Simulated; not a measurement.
# C₆H₁₆HfO₄: single points with varied inputs

How do the results and run time of C₆H₁₆HfO₄ respond when the settings are drawn wide?

Computed with an electronic-structure code, Gaussian basis. Level: the settings change from run to run.

## 1. The molecule

The geometry comes from an earlier relaxation with PBE0-D4 in a triple-zeta def2 set; it is a stationary point, not always the lowest conformer. Hf takes a core potential in def2 sets; no spin-orbit term is included.

SMILES `CC[O][Hf]([OH])([O]CC)[O]CC`, 27 atoms, charge 0, spin multiplicity 1.

Atoms are counted from 1 here; the program's logs count them from 0.

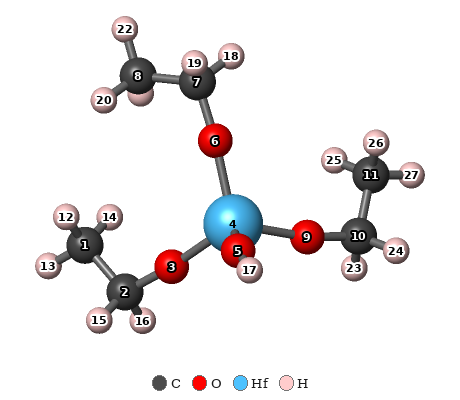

The geometry (carbon dark grey, oxygen red, hafnium blue, hydrogen pink); atoms are numbered from 1 in the order of the file.

## 2. B3LYP/def2-SVPD

Options: unrestricted orbitals, D4 dispersion.

Input file in.yaml:

```yaml
crystal:
  periodic: [false, false, false]
  atoms:
    - {symbol: C, position_ang: [-1.061314, -1.501482, -2.837236]}
    - {symbol: C, position_ang: [-2.153688, -1.294194, -1.809815]}
    - {symbol: O, position_ang: [-1.751810, -0.427759, -0.801975]}
    - {symbol: Hf, position_ang: [-1.028805, 0.789441, 0.504691]}
    - {symbol: O, position_ang: [-2.218829, 2.303405, 0.733453]}
    - {symbol: O, position_ang: [0.690324, 1.411922, -0.098100]}
    - {symbol: C, position_ang: [1.906550, 1.801187, -0.643329]}
    - {symbol: C, position_ang: [2.131049, 1.183203, -2.006831]}
    - {symbol: O, position_ang: [-0.797771, -0.153014, 2.169715]}
    - {symbol: C, position_ang: [-0.382647, -0.855303, 3.294023]}
    - {symbol: C, position_ang: [1.126725, -0.892101, 3.406137]}
    - {symbol: H, position_ang: [-0.784390, -0.551871, -3.300844]}
    - {symbol: H, position_ang: [-1.396258, -2.184185, -3.622648]}
    - {symbol: H, position_ang: [-0.169643, -1.925735, -2.369588]}
    - {symbol: H, position_ang: [-3.051466, -0.891248, -2.297188]}
    - {symbol: H, position_ang: [-2.436533, -2.258633, -1.367207]}
    - {symbol: H, position_ang: [-2.878220, 2.901963, 1.064116]}
    - {symbol: H, position_ang: [2.717727, 1.508079, 0.036665]}
    - {symbol: H, position_ang: [1.935018, 2.896179, -0.721122]}
    - {symbol: H, position_ang: [1.343824, 1.487538, -2.700590]}
    - {symbol: H, position_ang: [2.124658, 0.092707, -1.940552]}
    - {symbol: H, position_ang: [3.093562, 1.498480, -2.418262]}
    - {symbol: H, position_ang: [-0.778563, -1.878731, 3.248948]}
    - {symbol: H, position_ang: [-0.811398, -0.386931, 4.189941]}
    - {symbol: H, position_ang: [1.565101, -1.379350, 2.531729]}
    - {symbol: H, position_ang: [1.531471, 0.120655, 3.471327]}
    - {symbol: H, position_ang: [1.433526, -1.444721, 4.298138]}
basis:
  gaussian: {orbitals: def2-SVPD}
magnetization: {spin_polarized: true, initial_magnetization: 0}
hamiltonian: {xc: {name: B3LYP}, dispersion: d4}
output: {forces: true}
```

Started as:

```bash
> dft run in.yaml --threads 11 --pin off --events-out ev --progress --plain --max-ram 120832MiB --backend cuda --devices 0, --max-vram 75GiB
```

The log of the run, shortened:

```text
Functional definition: B3LYP
  name "B3LYP"
  cite "Stephens, Devlin, Chabalowski & Frisch, J. Phys. Chem. 98, 11623 (1994) doi:10.1021/j100096a001"
  cite "Becke, Phys. Rev. A 38, 3098 (1988) doi:10.1103/PhysRevA.38.3098"
  cite "Lee, Yang & Parr, Phys. Rev. B 37, 785 (1988) doi:10.1103/PhysRevB.37.785"
  cite "Vosko, Wilk & Nusair, Can. J. Phys. 58, 1200 (1980) doi:10.1139/p80-159"
[...]
3116 factors; their error is unknown
[...]
mean field -15975.79794998 eV, -587.0997458768 hartree, gradient 2.6e-5 eV, S^2 0.000000; 0 other end points of the search recorded, 0 dependent functions left out
[...]
reference -15975.79840782 eV, -587.0997627023 hartree; 48, 48 occupied and 327, 327 virtual orbitals, 3116 factors
Total energy: -15976.68557738 eV, -587.1323655824 hartree
Atom 0 at    -1.061314    -1.501482    -2.837236 Å, force     0.049394    -0.015399    -0.056089 eV/Å
Atom 1 at    -2.153688    -1.294194    -1.809815 Å, force    -0.033276    -0.033074    -0.029644 eV/Å
Atom 2 at    -1.751810    -0.427759    -0.801975 Å, force    -0.119654    -0.134851    -0.130387 eV/Å
Atom 3 at    -1.028805     0.789441     0.504691 Å, force     0.018608    -0.037142    -0.004316 eV/Å
Atom 4 at    -2.218829     2.303405     0.733453 Å, force    -0.212011     0.279839     0.034697 eV/Å
Atom 5 at     0.690324     1.411922    -0.098100 Å, force     0.199282     0.090427    -0.030422 eV/Å
[...]
Atom 11 at    -0.784390    -0.551871    -3.300844 Å, force     0.056683     0.209321    -0.097483 eV/Å
Atom 12 at    -1.396258    -2.184185    -3.622648 Å, force    -0.075728    -0.147559    -0.168644 eV/Å
Atom 13 at    -0.169643    -1.925735    -2.369588 Å, force     0.192845    -0.093558     0.104976 eV/Å
Atom 14 at    -3.051466    -0.891248    -2.297188 Å, force    -0.192654     0.073022    -0.095079 eV/Å
Atom 15 at    -2.436533    -2.258633    -1.367207 Å, force    -0.070831    -0.197301     0.088971 eV/Å
Atom 16 at    -2.878220     2.901963     1.064116 Å, force    -0.175480     0.196103     0.055287 eV/Å
Atom 17 at     2.717727     1.508079     0.036665 Å, force     0.165776    -0.047030     0.140133 eV/Å
Atom 18 at     1.935018     2.896179    -0.721122 Å, force     0.014973     0.225117    -0.006376 eV/Å
Atom 19 at     1.343824     1.487538    -2.700590 Å, force    -0.172323     0.069021    -0.147968 eV/Å
Atom 20 at     2.124658     0.092707    -1.940552 Å, force    -0.001443    -0.235490     0.018282 eV/Å
Atom 21 at     3.093562     1.498480    -2.418262 Å, force     0.208552     0.069668    -0.086021 eV/Å
Atom 22 at    -0.778563    -1.878731     3.248948 Å, force    -0.089261    -0.207373    -0.001209 eV/Å
Atom 23 at    -0.811398    -0.386931     4.189941 Å, force    -0.093869     0.084940     0.185090 eV/Å
Atom 24 at     1.565101    -1.379350     2.531729 Å, force     0.091293    -0.109921    -0.189445 eV/Å
Atom 25 at     1.531471     0.120655     3.471327 Å, force     0.083410     0.220815     0.018899 eV/Å
Atom 26 at     1.433526    -1.444721     4.298138 Å, force     0.064147    -0.119459     0.194106 eV/Å
Dipole moment:     0.072383    -0.078197     0.009510 e Å
```

Wall time 3 s (1 × H100 with 11 threads of AMD EPYC 7R13, shared host).

Largest force 0.353 eV/Å, dipole 0.51 D, ⟨S²⟩ 0.000.

## 3. B2PLYP/def2-SVPD

Options: atoms shaken by 0.08 Å.

Input file in.yaml:

```yaml
crystal:
  periodic: [false, false, false]
  atoms:
    - {symbol: C, position_ang: [-1.031822, -1.450294, -2.864563]}
    - {symbol: C, position_ang: [-2.115137, -1.222115, -1.740800]}
    - {symbol: O, position_ang: [-1.591213, -0.304701, -0.795583]}
    - {symbol: Hf, position_ang: [-1.013811, 0.764662, 0.496383]}
    - {symbol: O, position_ang: [-2.223751, 2.297679, 0.830992]}
    - {symbol: O, position_ang: [0.822251, 1.415280, -0.058793]}
    - {symbol: C, position_ang: [1.865917, 1.848138, -0.507293]}
    - {symbol: C, position_ang: [2.044828, 1.151030, -1.904565]}
    - {symbol: O, position_ang: [-0.844534, -0.155295, 2.299711]}
    - {symbol: C, position_ang: [-0.293772, -0.785138, 3.206646]}
    - {symbol: C, position_ang: [1.204440, -0.991993, 3.514274]}
    - {symbol: H, position_ang: [-0.742799, -0.582369, -3.353289]}
    - {symbol: H, position_ang: [-1.380127, -2.179508, -3.694386]}
    - {symbol: H, position_ang: [-0.143413, -1.869295, -2.168902]}
    - {symbol: H, position_ang: [-3.145721, -0.958762, -2.214927]}
    - {symbol: H, position_ang: [-2.384964, -2.217515, -1.307843]}
    - {symbol: H, position_ang: [-2.786803, 2.786896, 1.040241]}
    - {symbol: H, position_ang: [2.677292, 1.450943, -0.073291]}
    - {symbol: H, position_ang: [2.033565, 2.882954, -0.607361]}
    - {symbol: H, position_ang: [1.465614, 1.392176, -2.692119]}
    - {symbol: H, position_ang: [2.253074, 0.254793, -1.923472]}
    - {symbol: H, position_ang: [3.129436, 1.440848, -2.397697]}
    - {symbol: H, position_ang: [-0.604755, -1.730869, 3.160441]}
    - {symbol: H, position_ang: [-0.869496, -0.277416, 4.256686]}
    - {symbol: H, position_ang: [1.708584, -1.279565, 2.457808]}
    - {symbol: H, position_ang: [1.596572, 0.095891, 3.520372]}
    - {symbol: H, position_ang: [1.467034, -1.462566, 4.325563]}
basis:
  gaussian: {orbitals: def2-SVPD}
hamiltonian: {xc: {name: B2PLYP}}
```

Same command.

The log of the run, shortened:

```text
Functional definition: B2PLYP
  name "B2PLYP"
  cite "Grimme, J. Chem. Phys. 124, 034108 (2006) doi:10.1063/1.2148954"
  cite "Becke, Phys. Rev. A 38, 3098 (1988) doi:10.1103/PhysRevA.38.3098"
  cite "Lee, Yang & Parr, Phys. Rev. B 37, 785 (1988) doi:10.1103/PhysRevB.37.785"
[...]
3682 factors; integrals over basis functions are off by at most 9.7e-4 eV
[...]
mean field -15932.21027676 eV, -585.4979284309 hartree, gradient 3.4e-6 eV, S^2 0.000000; 0 other end points of the search recorded, 0 dependent functions left out
10 core orbitals not correlated: weight in the atoms' cores, before any rotation towards them, 1.000 or more for the frozen orbitals, at most 0.000 for the correlated occupied ones
reference -15932.21057200 eV, -585.4979392807 hartree; 38, 38 occupied and 327, 327 virtual orbitals, 3682 factors
second order -64.44908711 eV of doubles, -0.00000000 eV of singles
Total energy: -15949.61182552 eV, -586.1374235526 hartree
```

Wall time 2.9 s (1 × H100 with 11 threads of AMD EPYC 7R13, shared host); peak host memory 2.5 GiB.

## 4. wB97X/def2-TZVPD

Set apart from the defaults: coordinates scaled by 0.92, the search for lower states set to off.

Input file in.yaml:

```yaml
crystal:
  periodic: [false, false, false]
  atoms:
    - {symbol: C, position_ang: [-0.976409, -1.381363, -2.610257]}
    - {symbol: C, position_ang: [-1.981393, -1.190659, -1.665030]}
    - {symbol: O, position_ang: [-1.611665, -0.393539, -0.737817]}
    - {symbol: Hf, position_ang: [-0.946501, 0.726286, 0.464316]}
    - {symbol: O, position_ang: [-2.041323, 2.119132, 0.674777]}
    - {symbol: O, position_ang: [0.635098, 1.298968, -0.090252]}
    - {symbol: C, position_ang: [1.754026, 1.657092, -0.591862]}
    - {symbol: C, position_ang: [1.960565, 1.088546, -1.846285]}
    - {symbol: O, position_ang: [-0.733949, -0.140773, 1.996138]}
    - {symbol: C, position_ang: [-0.352035, -0.786879, 3.030501]}
    - {symbol: C, position_ang: [1.036587, -0.820733, 3.133646]}
    - {symbol: H, position_ang: [-0.721639, -0.507721, -3.036776]}
    - {symbol: H, position_ang: [-1.284557, -2.009450, -3.332836]}
    - {symbol: H, position_ang: [-0.156071, -1.771677, -2.180021]}
    - {symbol: H, position_ang: [-2.807348, -0.819948, -2.113413]}
    - {symbol: H, position_ang: [-2.241610, -2.077942, -1.257830]}
    - {symbol: H, position_ang: [-2.647963, 2.669806, 0.978987]}
    - {symbol: H, position_ang: [2.500309, 1.387433, 0.033732]}
    - {symbol: H, position_ang: [1.780216, 2.664485, -0.663432]}
    - {symbol: H, position_ang: [1.236318, 1.368535, -2.484542]}
    - {symbol: H, position_ang: [1.954685, 0.085291, -1.785308]}
    - {symbol: H, position_ang: [2.846077, 1.378601, -2.224801]}
    - {symbol: H, position_ang: [-0.716278, -1.728432, 2.989032]}
    - {symbol: H, position_ang: [-0.746486, -0.355976, 3.854746]}
    - {symbol: H, position_ang: [1.439893, -1.269002, 2.329191]}
    - {symbol: H, position_ang: [1.408953, 0.111002, 3.193621]}
    - {symbol: H, position_ang: [1.318844, -1.329144, 3.954287]}
basis:
  gaussian: {orbitals: def2-TZVPD}
hamiltonian: {xc: {name: wB97X}}
scf: {lower_state_search: off}
output: {forces: true}
```

The command is unchanged.

The log of the run, shortened:

```text
Functional definition: wB97X
  name "wB97X"
  cite "Chai & Head-Gordon, J. Chem. Phys. 128, 084106 (2008) doi:10.1063/1.2834918"
  cite "Becke, J. Chem. Phys. 107, 8554 (1997) doi:10.1063/1.475007"
[...]
  # The coefficients of nought are those of the uniform gas.
[...]
      + exact_x_lr(omega)
[...]
      + integral(e_c_pw_opposite_spin*poly(b97_u_opposite, 1, cos1, cos2, cos3, cos4))
[...]
2981 factors; their error is unknown
1082 factors; integrals over basis functions are off by at most 5.3e-6 eV
[...]
mean field -15981.37609090 eV, -587.3047387747 hartree, gradient 4.3e-6 eV, S^2 0.000000; 0 other end points of the search recorded, 0 dependent functions left out
[...]
reference -15981.37602127 eV, -587.3047362158 hartree; 48, 48 occupied and 521, 521 virtual orbitals, 2981 factors
Total energy: -15981.37602127 eV, -587.3047362158 hartree
[...]
Atom 19 at     1.236318     1.368535    -2.484542 Å, force    -2.716083     1.016704    -2.503111 eV/Å
Atom 20 at     1.954685     0.085291    -1.785308 Å, force    -0.002959    -3.830911     0.136882 eV/Å
Atom 21 at     2.846077     1.378601    -2.224801 Å, force     3.303350     0.995241    -1.571692 eV/Å
Atom 22 at    -0.716278    -1.728432     2.989032 Å, force    -1.398741    -3.630430     0.107363 eV/Å
Atom 23 at    -0.746486    -0.355976     3.854746 Å, force    -1.507707     1.415963     3.301375 eV/Å
Atom 24 at     1.439893    -1.269002     2.329191 Å, force     1.622973    -1.696490    -3.018532 eV/Å
Atom 25 at     1.408953     0.111002     3.193621 Å, force     1.506867     3.507948     0.240869 eV/Å
Atom 26 at     1.318844    -1.329144     3.954287 Å, force     1.230922    -1.883686     3.046373 eV/Å
Dipole moment:     0.019131    -0.035017     0.033664 e Å
Checks for a lower state left out: stability, starts, cluster_reference, orbital_swaps, neighbouring_geometries, increment
```

Wall time 4.2 s (1 × H100 with 11 threads of AMD EPYC 7R13, shared host).

Largest force 5.691 eV/Å, dipole 0.25 D.

## 5. wPBEh/ANO-RCC-VTZP

Options: relativity set to none, high accuracy.

Input file in.yaml:

```yaml
crystal:
  periodic: [false, false, false]
  atoms:
    - {symbol: C, position_ang: [-1.061314, -1.501482, -2.837236]}
    - {symbol: C, position_ang: [-2.153688, -1.294194, -1.809815]}
    - {symbol: O, position_ang: [-1.751810, -0.427759, -0.801975]}
    - {symbol: Hf, position_ang: [-1.028805, 0.789441, 0.504691]}
    - {symbol: O, position_ang: [-2.218829, 2.303405, 0.733453]}
    - {symbol: O, position_ang: [0.690324, 1.411922, -0.098100]}
    - {symbol: C, position_ang: [1.906550, 1.801187, -0.643329]}
    - {symbol: C, position_ang: [2.131049, 1.183203, -2.006831]}
    - {symbol: O, position_ang: [-0.797771, -0.153014, 2.169715]}
    - {symbol: C, position_ang: [-0.382647, -0.855303, 3.294023]}
    - {symbol: C, position_ang: [1.126725, -0.892101, 3.406137]}
    - {symbol: H, position_ang: [-0.784390, -0.551871, -3.300844]}
    - {symbol: H, position_ang: [-1.396258, -2.184185, -3.622648]}
    - {symbol: H, position_ang: [-0.169643, -1.925735, -2.369588]}
    - {symbol: H, position_ang: [-3.051466, -0.891248, -2.297188]}
    - {symbol: H, position_ang: [-2.436533, -2.258633, -1.367207]}
    - {symbol: H, position_ang: [-2.878220, 2.901963, 1.064116]}
    - {symbol: H, position_ang: [2.717727, 1.508079, 0.036665]}
    - {symbol: H, position_ang: [1.935018, 2.896179, -0.721122]}
    - {symbol: H, position_ang: [1.343824, 1.487538, -2.700590]}
    - {symbol: H, position_ang: [2.124658, 0.092707, -1.940552]}
    - {symbol: H, position_ang: [3.093562, 1.498480, -2.418262]}
    - {symbol: H, position_ang: [-0.778563, -1.878731, 3.248948]}
    - {symbol: H, position_ang: [-0.811398, -0.386931, 4.189941]}
    - {symbol: H, position_ang: [1.565101, -1.379350, 2.531729]}
    - {symbol: H, position_ang: [1.531471, 0.120655, 3.471327]}
    - {symbol: H, position_ang: [1.433526, -1.444721, 4.298138]}
basis:
  gaussian: {orbitals: ANO-RCC-VTZP}
hamiltonian: {xc: {name: wPBEh}, pseudopotentials: {relativity: none}}
accuracy: high
```

The command is unchanged.

The log of the run, shortened:

```text
Functional definition: wPBEh
  name "wPBEh"
  cite "Heyd, Scuseria & Ernzerhof, J. Chem. Phys. 118, 8207 (2003) doi:10.1063/1.1564060"
  cite "Krukau, Vydrov, Izmaylov & Scuseria, J. Chem. Phys. 125, 224106 (2006) doi:10.1063/1.2404663"
  cite "Heyd & Scuseria, J. Chem. Phys. 120, 7274 (2004) doi:10.1063/1.1668634"
  cite "Ernzerhof & Perdew, J. Chem. Phys. 109, 3313 (1998) doi:10.1063/1.476928"
  cite "Perdew, Burke & Ernzerhof, Phys. Rev. Lett. 77, 3865 (1996) doi:10.1103/PhysRevLett.77.3865"
  parent pbe
[...]
12257 factors; integrals over basis functions are off by at most 5.7e-9 eV
269 factors; integrals over basis functions are off by at most 1.4e-9 eV
[...]
mean field -362501.08444125 eV, -13321.6691411558 hartree, gradient 3.4e-8 eV, S^2 0.000000; 0 other end points of the search recorded, 0 dependent functions left out
reference -362501.08444922 eV, -13321.6691414485 hartree; 78, 78 occupied and 550, 550 virtual orbitals, 12257 factors
WARN: the results are in doubt because the basis set is contracted for relativity, which is off
Total energy: -362501.08444922 eV, -13321.6691414485 hartree
In doubt: the basis set is contracted for relativity, which is off
```

Wall time 85 s (1 × H100 with 11 threads of AMD EPYC 7R13, shared host); peak host memory 4 GiB.

## 6. r2SCAN50/x2c-TZVPPall

This run has the search for lower states set to light.

Changes to in.yaml since step 5:

```diff
@@ -31,4 +31,5 @@
 basis:
-  gaussian: {orbitals: ANO-RCC-VTZP}
-hamiltonian: {xc: {name: wPBEh}, pseudopotentials: {relativity: none}}
-accuracy: high
+  gaussian: {orbitals: x2c-TZVPPall}
+hamiltonian: {xc: {name: r2SCAN50}}
+scf: {lower_state_search: light}
+output: {forces: true}
```

The command is unchanged.

The log of the run, shortened:

```text
Functional definition: r2SCAN50
  name "r2SCAN50"
  cite "Bursch, Neugebauer, Ehlert & Grimme, J. Chem. Phys. 156, 134105 (2022) doi:10.1063/5.0086040"
  cite "Furness, Kaplan, Ning, Perdew & Sun, J. Phys. Chem. Lett. 11, 8208 (2020) doi:10.1021/acs.jpclett.0c02405"
  cite "Furness, Kaplan, Ning, Perdew & Sun, J. Phys. Chem. Lett. 11, 9248 (2020) doi:10.1021/acs.jpclett.0c03077"
  parent r2scan
[...]
4029 factors; their error is unknown
[...]
mean field -425028.25619515 eV, -15619.5003206723 hartree, gradient 7.9e-5 eV, S^2 0.000000; 0 other end points of the search recorded, 0 dependent functions left out
[...]
reference -425028.25621143 eV, -15619.5003212706 hartree; 78, 78 occupied and 553, 553 virtual orbitals, 4029 factors
Total energy: -425028.25621143 eV, -15619.5003212706 hartree
Relativity: scalar
[...]
Atom 17 at     2.717727     1.508079     0.036665 Å, force    -0.288894     0.087377    -0.228476 eV/Å
Atom 18 at     1.935018     2.896179    -0.721122 Å, force    -0.028818    -0.376934     0.026210 eV/Å
Atom 19 at     1.343824     1.487538    -2.700590 Å, force     0.239497    -0.088260     0.223941 eV/Å
Atom 20 at     2.124658     0.092707    -1.940552 Å, force    -0.000935     0.339163    -0.010766 eV/Å
Atom 21 at     3.093562     1.498480    -2.418262 Å, force    -0.298821    -0.092504     0.138534 eV/Å
Atom 22 at    -0.778563    -1.878731     3.248948 Å, force     0.135957     0.355228    -0.003998 eV/Å
Atom 23 at    -0.811398    -0.386931     4.189941 Å, force     0.146882    -0.145942    -0.318243 eV/Å
Atom 24 at     1.565101    -1.379350     2.531729 Å, force    -0.146422     0.151936     0.269065 eV/Å
Atom 25 at     1.531471     0.120655     3.471327 Å, force    -0.135819    -0.312878    -0.021750 eV/Å
Atom 26 at     1.433526    -1.444721     4.298138 Å, force    -0.108131     0.171521    -0.276983 eV/Å
Dipole moment:     0.058974    -0.066281     0.015643 e Å
```

Wall time 4.8 s (1 × H100 with 11 threads of AMD EPYC 7R13, shared host); peak host memory 1.8 GiB.

Largest force 0.726 eV/Å, dipole 0.43 D.

## 7. B3LYP5/x2c-TZVPPall

Options: charge -1, multiplicity 2.

Changes to in.yaml since step 6:

```diff
@@ -32,4 +32,5 @@
   gaussian: {orbitals: x2c-TZVPPall}
-hamiltonian: {xc: {name: r2SCAN50}}
-scf: {lower_state_search: light}
+total_charge: -1
+magnetization: {spin_polarized: true, initial_magnetization: 1}
+hamiltonian: {xc: {name: B3LYP5}}
 output: {forces: true}
```

The command is unchanged.

The log of the run, shortened:

```text
Functional definition: B3LYP5
  name "B3LYP5"
  cite "Stephens, Devlin, Chabalowski & Frisch, J. Phys. Chem. 98, 11623 (1994) doi:10.1021/j100096a001"
  cite "Becke, Phys. Rev. A 38, 3098 (1988) doi:10.1103/PhysRevA.38.3098"
  cite "Lee, Yang & Parr, Phys. Rev. B 37, 785 (1988) doi:10.1103/PhysRevB.37.785"
  cite "Vosko, Wilk & Nusair, Can. J. Phys. 58, 1200 (1980) doi:10.1139/p80-159"
[...]
3564 factors; their error is unknown
[...]
mean field -425041.08490672 eV, -15619.9717671269 hartree, gradient 1.5e-5 eV, S^2 0.750216; 7 other end points of the search recorded, 0 dependent functions left out
[...]
reference -425041.08536722 eV, -15619.9717840502 hartree; 79, 78 occupied and 552, 553 virtual orbitals, 3564 factors
Total energy: -425041.08536722 eV, -15619.9717840502 hartree
Relativity: scalar
[...]
Atom 17 at     2.717727     1.508079     0.036665 Å, force     0.051958     0.003134    -0.000681 eV/Å
Atom 18 at     1.935018     2.896179    -0.721122 Å, force     0.025870     0.026034    -0.012733 eV/Å
Atom 19 at     1.343824     1.487538    -2.700590 Å, force     0.014205    -0.016166     0.033751 eV/Å
Atom 20 at     2.124658     0.092707    -1.940552 Å, force    -0.008824     0.036182    -0.002814 eV/Å
Atom 21 at     3.093562     1.498480    -2.418262 Å, force     0.080985     0.020952    -0.042861 eV/Å
Atom 22 at    -0.778563    -1.878731     3.248948 Å, force    -0.001464    -0.042583     0.013750 eV/Å
Atom 23 at    -0.811398    -0.386931     4.189941 Å, force     0.001239    -0.005687     0.010062 eV/Å
Atom 24 at     1.565101    -1.379350     2.531729 Å, force     0.000831     0.028889     0.010019 eV/Å
Atom 25 at     1.531471     0.120655     3.471327 Å, force    -0.010961    -0.032004    -0.019069 eV/Å
Atom 26 at     1.433526    -1.444721     4.298138 Å, force     0.030091    -0.062114     0.099533 eV/Å
Dipole moment:     1.069449    -0.773338    -0.557434 e Å
```

It took 11 s on 1 × H100 with 11 threads of AMD EPYC 7R13, shared host; peak host memory 2.1 GiB.

Largest force 1.267 eV/Å, ⟨S²⟩ 0.750.

[end of part 1 of 2]
